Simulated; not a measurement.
## Phonons of InTe (Fm-3m) against volume

Wanted: mode Grüneisen parameters of InTe (Fm-3m).

Program: an electronic-structure code. Level of theory: DFT PBEsol, scalar-relativistic, plane waves, PAW; PAW set soft_1. Results are calculated unless marked as measured.

## 1. Starting point

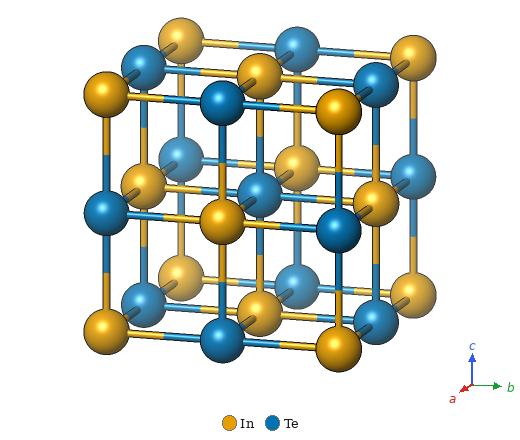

Start, viewed slightly off an axis; indium orange, tellurium blue. This picture shows the conventional cell, with its axes. Some periodic images of atoms are drawn too.

## 2. The dispersion

The cell comes from relaxations at this level that are not shown. Stability and thermal properties need the whole zone. Linear response on a 4×4×4 q mesh gives force constants as far as a supercell of that size would.

input.yaml reads:

```yaml
crystal:
  lattice:
    - [0.0, 3.0783970598, 3.0783970598]
    - [3.0783970598, 0.0, 3.0783970598]
    - [3.0783970598, 3.0783970598, 0.0]
  atoms:
    - { symbol: In, position: [0.0, 0.0, 0.0] }
    - { symbol: Te, position: [0.5, 0.5, 0.5] }
kpoints:
  mp_grid: { grid: [12, 12, 12] }
hamiltonian:
  xc: pbesol
  pseudopotentials: { kind: paw, paw: { folder: soft_1 }, xc_functional: pbe }
scf:
  occupations: { method: methfessel_paxton, width: 0.2 }
output:
  eigenvalues: true
phonons:
  method: dfpt
  qmesh: [4, 4, 4]
  temperatures: { t_max: 1000, t_step: 50 }
  qpath:
    path:
      - [[0.0, 0.0, 0.0], [0.5, 0.0, 0.5], [0.625, 0.25, 0.625]]
      - [[0.375, 0.375, 0.75], [0.0, 0.0, 0.0], [0.5, 0.5, 0.5], [0.5, 0.25, 0.75], [0.5, 0.0, 0.5]]
    npoints: 10
```

Run with:

```
dft run input.yaml --threads 4 --pin off --max-ram 10240MiB --backend cpu --events-out ev --progress --plain --runs-dir out
```

Numbers of over 12 decimals in the logs are rounded to 6 here.

The program printed:

```text
Engine: dft, x86_64-unknown-linux-gnu
Pseudopotentials: kind: paw
Pseudopotential: In, paw, valence charge 13, recommended cutoff 420 eV (normal), soft_1/In.paw
Pseudopotential: Te, paw, valence charge 16, recommended cutoff 420 eV (normal), soft_1/Te.paw
Functional definition: PBEsol
  exchange = pbesol_x
  correlation = pbesol_c
Crystal: 2 atoms, lattice volume = 58.345 Å³
Basis set: ecut = 420 eV, 1139 PW (Γ), exchange–correlation on 60×60×60 points (8 copies of the dense FFT grid, shifted against one another)
Bands: 19, of which v1, the nominal top of the filled ones, is band 15 counted from 1 (14 counted from 0)
Symmetry: 48 space group operations
k-points: 72 of 1728
Non-local potential: In, projectors of the file, l = 0: 2, l = 1: 2, l = 2: 2, l = 3: 1
Non-local potential: Te, projectors of the file, l = 0: 2, l = 1: 2, l = 2: 2, l = 3: 1
PAW form: soft (Blöchl's): semilocal exchange-correlation on the pseudo side does not see the compensation charge
PAW frozen core: In, regenerated for the run's functional, and the local potential with it (the file was generated under x = pbe(κ = 0.804, μ = 0.219515), c = pbe(β = 0.066725))
PAW frozen core: Te, regenerated for the run's functional, and the local potential with it (the file was generated under x = pbe(κ = 0.804, μ = 0.219515), c = pbe(β = 0.066725))
PAW one-centre angular grid: In, 590 points (default); XC on 64 Gauss nodes
PAW one-centre angular grid: Te, 590 points (default); XC on 64 Gauss nodes
Initial density: superposition of atomic densities (chi_scale 0.1, normalization cell, long waves kept (reshape's long-wave potential 0.00 eV rms))
Initial wavefunctions: pseudopotential atomic-orbital guess
Functional: x = pbesol(κ = 0.804, μ = 0.123457), c = pbesol(β = 0.046)
SCF iter   1: F=—  HF=-12427.679306 eV  |F-HF|=—  |Δ(HF+E_count)|=         —  Δρ=1.56e-2  dr2=1.17e-1  ethr=3.10e-3  ⟨swp⟩=6.7  Hψ=7445  notcnv=0
preconditioner: auto → Kerker (q_TF=auto, 2.428 Å⁻¹)  [metal: Δε(μ)=0.136 eV  Ē_g=14.353 eV  σ=0.200 eV  W_gap=0.46  n_scr=14 (ndim 8)  ℏωp=21.2 eV  f_vac=0.000  D(μ)=0.68/eV (n_scr^D=0)]
SCF iter   2: F=—  HF=-12427.653830 eV  |F-HF|=—  |Δ(HF+E_count)|=   2.55e-2  S|Δr|=    0.00e0  Δρ=9.10e-3  dr2=3.81e-2  ethr=4.03e-4  ⟨swp⟩=1.0  Hψ=1959  notcnv=0
SCF iter   3: F=—  HF=-12427.648742 eV  |F-HF|=—  |Δ(HF+E_count)|=   5.09e-3  S|Δr|=    0.00e0  Δρ=1.71e-3  dr2=1.75e-3  ethr=1.31e-4  ⟨swp⟩=3.0  Hψ=2436  notcnv=0
SCF iter   4: F=—  HF=-12427.649025 eV  |F-HF|=—  |Δ(HF+E_count)|=   2.82e-4  S|Δr|=    0.00e0  Δρ=6.07e-4  dr2=3.16e-4  ethr=6.03e-6  ⟨swp⟩=2.0  Hψ=1960  notcnv=0
SCF iter   5: F=—  HF=-12427.649092 eV  |F-HF|=—  |Δ(HF+E_count)|=   6.71e-5  S|Δr|=    0.00e0  Δρ=1.99e-4  dr2=3.91e-5  ethr=1.09e-6  ⟨swp⟩=2.0  Hψ=1985  notcnv=0
SCF iter   6: F=—  HF=-12427.649103 eV  |F-HF|=—  |Δ(HF+E_count)|=   1.15e-5  S|Δr|=    0.00e0  Δρ=6.23e-5  dr2=3.56e-6  ethr=1.35e-7  ⟨swp⟩=2.1  Hψ=2087  notcnv=0
SCF iter   7: F=—  HF=-12427.649110 eV  |F-HF|=—  |Δ(HF+E_count)|=   6.35e-6  S|Δr|=    0.00e0  Δρ=1.59e-5  dr2=2.13e-7  ethr=1.23e-8  ⟨swp⟩=2.1  Hψ=2390  notcnv=0
SCF iter   8: F=—  HF=-12427.649108 eV  |F-HF|=—  |Δ(HF+E_count)|=   1.95e-6  S|Δr|=    0.00e0  Δρ=2.81e-6  dr2=2.76e-9  ethr=7.34e-10  ⟨swp⟩=2.0  Hψ=2414  notcnv=0
SCF iter   9: F=—  HF=-12427.649108 eV  |F-HF|=—  |Δ(HF+E_count)|=   1.68e-9  S|Δr|=    0.00e0  Δρ=5.40e-7  dr2=1.66e-10  ethr=9.52e-12  ⟨swp⟩=2.0  Hψ=2435  notcnv=0
SCF iter  10: F=-12427.649108 eV  HF=-12427.649108 eV  |F-HF|=3.64e-12  |Δ(HF+E_count)|=  5.82e-11  S|Δr|=    0.00e0  Δρ=1.07e-7  dr2=6.80e-12  ethr=1.00e-12  ⟨swp⟩=5.4  Hψ=7742  notcnv=0
SCF 1 converged in 10 iterations: F = -12427.649108 eV  dr2 = 6.80e-12
  greatest PAW one-centre occupation: 0.998 electrons in one spin orbital (limit 2), on the Te atom at site 1 (counted from 0), in its partial waves of l = 2
phonons: the bands overlap, so this run is a metal and interpolates without the dipole-dipole term. If the crystal is really an insulator or semiconductor, its LO-TO splitting is missing
NSCF: frozen V_eff on 72 k-points
WARN: eigensolver did not converge in 4 slots of this pass, the one above among them; of largest residual over every band (k=6): 1 band(s) unlocked (lowest unlocked band 18, counted from 0; max residual 8.07e-6 eV among the unlocked bands, 8.07e-6 eV over every band); of lowest unlocked band (k=6): band 18
NSCF: frozen V_eff on 163 k-points
DFPT response loops at q = (0, 0, 0) (fractional): preconditioner auto → Kerker (q_TF=auto, 2.428 Å⁻¹) (partly filled bands, converged f_vac=0.004); β = 1.00, the filter's whole step (`scf.mixing.beta` (0.50) is not read by the response loops under this deck's `scf.mixing.preconditioner`; to damp them name `kerker` or `kerker_dos`, under which they read `scf.mixing.beta`, and type it under 1.00, their step now; both keys bind the ground state too); Broyden in place of MSR1
NSCF: frozen V_eff on 1872 k-points
DFPT response loops at q = (0, 0, 0.25) (fractional): mixed as the last ones told, above
NSCF: frozen V_eff on 952 k-points
DFPT response loops at q = (0, 0, -0.5) (fractional): mixed as the last ones told, above
NSCF: frozen V_eff on 1020 k-points
DFPT response loops at q = (0, 0.25, 0.25) (fractional): mixed as the last ones told, above
NSCF: frozen V_eff on 3456 k-points
DFPT response loops at q = (0, 0.25, -0.5) (fractional): mixed as the last ones told, above
NSCF: frozen V_eff on 1872 k-points
DFPT response loops at q = (0, 0.25, -0.25) (fractional): mixed as the last ones told, above
NSCF: frozen V_eff on 560 k-points
DFPT response loops at q = (0, -0.5, -0.5) (fractional): mixed as the last ones told, above
NSCF: frozen V_eff on 1020 k-points
DFPT response loops at q = (0.25, -0.5, -0.25) (fractional): mixed as the last ones told, above
SCF converged after 10 iterations
Stability not checked: this state was not tested for a lower state beside it, because cold or Methfessel-Paxton smearing, or corrected tetrahedra, fill the levels in a way that the test cannot read (fill_not_monotonic; see scf.lower_state_search)
Free energy (F): -12427.649108 eV
Harris-Foulkes:  -12427.649108 eV  (|F-HF|=3.64e-12)
Internal energy: -12427.650268 eV  (E = F + TS)
E sigma→0 (E₀):  -12427.649398 eV
Entropy (-TS):   0.001161 eV (0.580 meV/atom)
Fermi energy:    9.755181 eV
Step filling:    the computed levels leave a gap of 0.0184 eV = 0.1 smearing widths at the electron count; against every level under it full and every level over it empty, smearing changes F+E_penalty+E_count by -0.755 meV and its σ→0 estimate by -1.045 meV
--- Per-component energies (eV) ---
  E_band       = -278.769489
  E_kinetic    = 390.033647
  E_local      = -2622.574866  (includes V_loc(G=0)·N_el)
  E_nonlocal   = 396.852948
  E_hartree    = 1210.013661
  E_xc         = -264.008702
  E_vxc        = -192.438168  (∫ρ·V_xc dr)
  E_paw        = -8729.775153  (= ΣΔE_a)
  E_vpaw       = -670.670449  (= ΣTr[D̂ρ^β])
  E_aug_tail   = 0.000211  (compensation charges beyond the density's cutoff)
  E_ewald      = -2808.802728
  E_core_change = 0.610715  (= ΣΔE_core)
  E_smearing   = 0.001161  (= −TS)
  E_closure    = 0.000000  (closes the sum)
  Σ components = -12427.649108   (vs F -12427.649108, Δ=0.00e0)
--- Band table (eV; the first three rows and the last of 72) ---
  k-point 0: bands = [... 11 lower, 7.5348, 8.1676, 8.1676, 8.1676, 15.0954, 15.0954, 15.0954, 15.3353]
  k-point 1: bands = [... 11 lower, 6.6854, 8.1762, 8.1762, 8.9357, 14.4525, 14.5967, 14.5967, 15.4310]
  k-point 2: bands = [... 11 lower, 5.5849, 8.2048, 8.2048, 9.7741, 13.6379, 13.7634, 13.7634, 15.4288]
  k-point 71: bands = [... 11 lower, 4.2770, 5.3294, 5.3294, 10.1316, 12.3522, 15.0578, 15.0578, 17.9278]
--- Phonons (Γ-DFPT): 2 representative perturbations + reference (Σ response iterations 6) ---
  ASR residual: 7.775e-5 → 0.000e0 eV/Å²; symmetrization residual: 1.629e-5 eV/Å²
  ASR residual per site (eV/Å²): 7.78e-5 1.49e-5
  Γ frequencies (cm⁻¹): 0.00 0.00 0.00 91.42 91.42 91.42
--- Phonons (arbitrary-q DFPT): 8 irreducible q on the 4×4×4 mesh ---
  q = [0.0000, 0.0000, 0.0000] (star 1, of the zone-centre solve; hermiticity 1.75e-5, symmetrization 2.91e-11): -0.00 0.00 0.00 91.42 91.42 91.42
  q = [0.0000, 0.0000, 0.2500] (star 8, 2 solved perturbations on 936 of 1728 k-point pairs; hermiticity 9.57e-6, symmetrization 8.91e-12): 45.56 45.56 56.48 95.14 99.24 99.24
  q = [0.0000, 0.0000, -0.5000] (star 4, 2 solved perturbations on 476 of 1728 k-point pairs; hermiticity 3.63e-13, symmetrization 5.74e-12): 83.92 83.92 89.37 91.25 91.25 121.83
  q = [0.0000, 0.2500, 0.2500] (star 6, 4 solved perturbations in 1608 linear systems a pass and spin channel, the states on 510 of 1728 k-point pairs; hermiticity 1.13e-5, symmetrization 1.22e-12): 30.93 30.93 93.29 98.88 98.88 101.61
  q = [0.0000, 0.2500, -0.5000] (star 24, 4 solved perturbations in 5328 linear systems a pass and spin channel, the states on 1728 of 1728 k-point pairs; hermiticity 8.05e-6, symmetrization 8.95e-13): 56.13 59.68 74.05 105.15 106.78 113.77
  q = [0.0000, 0.2500, -0.2500] (star 12, 4 solved perturbations in 2892 linear systems a pass and spin channel, the states on 936 of 1728 k-point pairs; hermiticity 7.32e-6, symmetrization 3.81e-12): 42.23 83.89 88.89 94.36 107.57 108.08
  q = [0.0000, -0.5000, -0.5000] (star 3, 4 solved perturbations in 886 linear systems a pass and spin channel, the states on 280 of 1728 k-point pairs; hermiticity 1.09e-5, symmetrization 1.05e-12): 32.35 32.35 47.11 102.69 102.69 124.57
  q = [0.2500, -0.5000, -0.2500] (star 6, 4 solved perturbations in 1544 linear systems a pass and spin channel, the states on 510 of 1728 k-point pairs; hermiticity 1.41e-5, symmetrization 6.26e-12): 43.02 43.02 86.58 93.48 113.38 113.38
  sum rule: each row above includes the acoustic sum rule's correction from the zone centre's row sums; it moved no ω² by more than (0.43 cm⁻¹)²
  mesh force constants: q→R imaginary residual 4.99e-18; ASR residual 7.775e-5 → 0.000e0 eV/Å²; symmetrization residual 3.997e-15 eV/Å²
  interpolated dispersion: 62 rows × 6 modes
  density of states and harmonic sums: on the 20×20×20 q-mesh, interpolated from the force constants of a 4×4×4 supercell (no non-analytic term)
  largest difference from the sums on the solved wave vectors: F 1.56e-2 eV, S 1.96e-5 and C_V 4.01e-6 eV/K
  zero-point energy: 0.030781 eV/cell   skipped modes (ω ≤ 0): 3   left out of the sums: 6.25e-5 of the cell's modes: C_V's classical limit lies that fraction below 3 k_B per atom; for a crystal, a wire or a layer, F and S can be off by more, and a phonons.interpolated_qmesh denser along its periods is the remedy for the sampling
```

The job ended after 4.5 min (4 threads of Intel Xeon Platinum 8488C (Sapphire Rapids), shared host; peak memory 4.3 GiB).

Numbers from this step:

| Quantity | Value |
| --- | --- |
| volume per atom | 29.17 Å³ |
| gap on the k-mesh | 0 eV |
| sum-rule residual before enforcement | 7.78e-5 eV/Å² |
| lowest frequency on the path | 0 cm⁻¹ |
| point group | m-3m |
| highest frequency on the path or at a solved wavevector | 124.6 cm⁻¹ |
| mean frequency | 82.8 cm⁻¹ |
| Debye temperature (second moment) | 161 K |
| logarithmic mean frequency | 77.4 cm⁻¹ |
| highest optical mode at the zone centre (no LO-TO term) | 91.42 cm⁻¹ |
| lowest optical zone-centre mode | 91.42 cm⁻¹ |
| lowest mode on the q mesh (acoustic modes at Γ apart) | 30.93 cm⁻¹ |
| zero-point energy per atom | 15.39 meV |
| heat capacity at 300 K | 24.59 J/(mol atoms K) |
| vibrational entropy at 300 K | 49.85 J/(mol atoms K) |

Frequencies (cm⁻¹) solved at each irreducible wavevector; negative means imaginary. Frequencies by wavevector, by row:

| q in reciprocal lattice units | star | mode 1 | mode 2 | mode 3 | mode 4 | mode 5 | mode 6 |
| --- | --- | --- | --- | --- | --- | --- | --- |
| 0 0 0 | 1 | 0 | 0 | 0 | 91.4 | 91.4 | 91.4 |
| 0 0 0.25 | 8 | 45.6 | 45.6 | 56.5 | 95.1 | 99.2 | 99.2 |
| 0 0 -0.5 | 4 | 83.9 | 83.9 | 89.4 | 91.2 | 91.2 | 121.8 |
| 0 0.25 0.25 | 6 | 30.9 | 30.9 | 93.3 | 98.9 | 98.9 | 101.6 |
| 0 0.25 -0.5 | 24 | 56.1 | 59.7 | 74 | 105.2 | 106.8 | 113.8 |
| 0 0.25 -0.25 | 12 | 42.2 | 83.9 | 88.9 | 94.4 | 107.6 | 108.1 |
| 0 -0.5 -0.5 | 3 | 32.4 | 32.4 | 47.1 | 102.7 | 102.7 | 124.6 |
| 0.25 -0.5 -0.25 | 6 | 43 | 43 | 86.6 | 93.5 | 113.4 | 113.4 |

Symmetry leaves 8 wavevectors to solve. The lowest mode among them, the acoustic zeros apart, lies at q = (0, 0.25, 0.25) and is real, 30.9 cm⁻¹.

## 3. Relaxing at another volume, volume ratio 0.97

The volume is scaled by 0.97 and held; symmetry leaves nothing to relax, so this is a single point. The modes can then be followed against volume.

input.yaml, the sections that differ from step 2:

```yaml
crystal:
  lattice:
    - [0.0, 3.0473000139, 3.0473000139]
    - [3.0473000139, 0.0, 3.0473000139]
    - [3.0473000139, 3.0473000139, 0.0]
  atoms:
    - { symbol: In, position: [0.0, 0.0, 0.0] }
    - { symbol: Te, position: [0.5, 0.5, 0.5] }
output:
  forces: true
  stress: true
  eigenvalues: true
# kpoints, hamiltonian, scf: as in step 2
# phonons: removed
```

The program printed:

```text
[...]
Crystal: 2 atoms, lattice volume = 56.595 Å³
Basis set: ecut = 420 eV, 1067 PW (Γ), exchange–correlation on 60×60×60 points (8 copies of the dense FFT grid, shifted against one another)
Bands: 19, of which v1, the nominal top of the filled ones, is band 15 counted from 1 (14 counted from 0)
Symmetry: 48 space group operations
[...]
k-points: 72 of 1728
[...]
--- Band table (eV; the first three rows and the last of 72) ---
  k-point 0: bands = [... 11 lower, 8.1489, 8.5873, 8.5873, 8.5873, 15.6479, 15.6479, 15.6479, 15.7896]
  k-point 1: bands = [... 11 lower, 7.1801, 8.5966, 8.5966, 9.4678, 14.9553, 15.1213, 15.1213, 15.9127]
  k-point 2: bands = [... 11 lower, 6.0198, 8.6274, 8.6274, 10.3391, 14.1466, 14.2637, 14.2637, 15.8965]
  k-point 71: bands = [... 11 lower, 4.6263, 5.6275, 5.6275, 10.6646, 12.8464, 15.5384, 15.5384, 18.5901]
[key lines of the parts left out:]
SCF converged after 8 iterations
Free energy (F): -12427.640592 eV
Fermi energy:    10.256098 eV
P = ⅓ Tr σ = 1.5981 GPa (15.981 kbar)
```

It took 2 s on 4 threads; peak memory 0.46 GiB.

Numbers from this step:

| Quantity | Value |
| --- | --- |
| pressure | 1.598 GPa |
| volume per atom | 28.30 Å³ |

The run ends at a pressure of 1.60 GPa.

## 4. Phonons at the other volume, volume ratio 0.97

The phonons are repeated at this volume on the same k and q meshes.

input.yaml, as its differences from that of step 3:

```diff
@@ -16,4 +16,11 @@
 output:
-  forces: true
-  stress: true
   eigenvalues: true
+phonons:
+  method: dfpt
+  qmesh: [4, 4, 4]
+  temperatures: { t_max: 1000, t_step: 50 }
+  qpath:
+    path:
+      - [[0.0, 0.0, 0.0], [0.5, 0.0, 0.5], [0.625, 0.25, 0.625]]
+      - [[0.375, 0.375, 0.75], [0.0, 0.0, 0.0], [0.5, 0.5, 0.5], [0.5, 0.25, 0.75], [0.5, 0.0, 0.5]]
+    npoints: 10
```

The program printed:

```text
[...]
Crystal: 2 atoms, lattice volume = 56.595 Å³
Basis set: ecut = 420 eV, 1067 PW (Γ), exchange–correlation on 60×60×60 points (8 copies of the dense FFT grid, shifted against one another)
Bands: 19, of which v1, the nominal top of the filled ones, is band 15 counted from 1 (14 counted from 0)
Symmetry: 48 space group operations
k-points: 72 of 1728
[...]
SCF iter   1: F=—  HF=-12427.669616 eV  |F-HF|=—  |Δ(HF+E_count)|=         —  Δρ=1.60e-2  dr2=1.17e-1  ethr=3.10e-3  ⟨swp⟩=6.8  Hψ=7507  notcnv=0
[...]
SCF iter  10: F=-12427.640592 eV  HF=-12427.640592 eV  |F-HF|=3.64e-12  |Δ(HF+E_count)|=    0.00e0  S|Δr|=    0.00e0  Δρ=1.07e-7  dr2=6.56e-12  ethr=1.00e-12  ⟨swp⟩=5.6  Hψ=8093  notcnv=0
SCF 1 converged in 10 iterations: F = -12427.640592 eV  dr2 = 6.56e-12
[...]
NSCF: frozen V_eff on 72 k-points
[...]
SCF converged after 10 iterations
[...]
Free energy (F): -12427.640592 eV
[...]
Internal energy: -12427.641844 eV  (E = F + TS)
E sigma→0 (E₀):  -12427.640905 eV
Entropy (-TS):   0.001252 eV (0.626 meV/atom)
Fermi energy:    10.256090 eV
[...]
--- Band table (eV; the first three rows and the last of 72) ---
  k-point 0: bands = [... 11 lower, 8.1489, 8.5873, 8.5873, 8.5873, 15.6479, 15.6479, 15.6479, 15.7896]
  k-point 1: bands = [... 11 lower, 7.1801, 8.5966, 8.5966, 9.4678, 14.9553, 15.1213, 15.1213, 15.9127]
  k-point 2: bands = [... 11 lower, 6.0198, 8.6274, 8.6274, 10.3391, 14.1466, 14.2637, 14.2637, 15.8965]
  k-point 71: bands = [... 11 lower, 4.6263, 5.6275, 5.6275, 10.6646, 12.8464, 15.5384, 15.5384, 18.5901]
[...]
ASR residual: 8.491e-5 → 0.000e0 eV/Å²; symmetrization residual: 1.892e-5 eV/Å²
  ASR residual per site (eV/Å²): 8.49e-5 6.80e-6
  Γ frequencies (cm⁻¹): 0.00 0.00 0.00 100.24 100.24 100.24
--- Phonons (arbitrary-q DFPT): 8 irreducible q on the 4×4×4 mesh ---
[...]
interpolated dispersion: 62 rows × 6 modes
[...]
```

Elapsed: 4.4 min, on 4 threads; peak memory 4.2 GiB; 17 min of CPU time.

Numbers from this step:

```
sum-rule residual before enforcement                    : 8.49e-5 eV/Å²
highest frequency on the path or at a solved wavevector : 134.5 cm⁻¹
mean frequency                                          : 88.5 cm⁻¹
Debye temperature (second moment)                       : 173 K
logarithmic mean frequency                              : 82.2 cm⁻¹
highest optical mode at the zone centre (no LO-TO term) : 100.2 cm⁻¹
lowest optical zone-centre mode                         : 100.2 cm⁻¹
lowest mode on the q mesh (acoustic modes at Γ apart)   : 30.84 cm⁻¹
zero-point energy per atom                              : 16.45 meV
heat capacity at 300 K                                  : 24.53 J/(mol atoms K)
vibrational entropy at 300 K                            : 48.37 J/(mol atoms K)
```

Frequencies (cm⁻¹) solved at each irreducible wavevector; negative means imaginary. Frequencies by wavevector, by row:

| q in reciprocal lattice units | star | mode 1 | mode 2 | mode 3 | mode 4 | mode 5 | mode 6 |
| --- | --- | --- | --- | --- | --- | --- | --- |
| 0 0 0 | 1 | 0 | 0 | 0 | 100.2 | 100.2 | 100.2 |
| 0 0 0.25 | 8 | 49.2 | 49.2 | 62.9 | 103.7 | 106.9 | 106.9 |
| 0 0 -0.5 | 4 | 90.2 | 90.2 | 97.1 | 97.1 | 98.3 | 127.5 |
| 0 0.25 0.25 | 6 | 30.8 | 30.8 | 100.1 | 106.9 | 108.5 | 108.5 |
| 0 0.25 -0.5 | 24 | 58.9 | 62.6 | 76.2 | 114.8 | 115.1 | 122.8 |
| 0 0.25 -0.25 | 12 | 42.1 | 90 | 96 | 99.9 | 113.7 | 117.3 |
| 0 -0.5 -0.5 | 3 | 32.2 | 32.2 | 47.1 | 112.5 | 112.5 | 134.5 |
| 0.25 -0.5 -0.25 | 6 | 42.8 | 42.8 | 92.7 | 99.4 | 123.6 | 123.6 |

The highest optical mode at the zone centre (no LO-TO term) is 100.2 cm⁻¹, +8.8 cm⁻¹ against the base run.

(Continued in part 2 of 2.)

[Logs are printed without paths, hosts, clocks, repeated set-up lines and the standing remarks that a program may print on its own settings, such as how far it seeks lower states.]

[Hosts, paths, dates, database ids (printed as entryN), source tags and the programs' standing remarks are cut or masked in the printed files.]
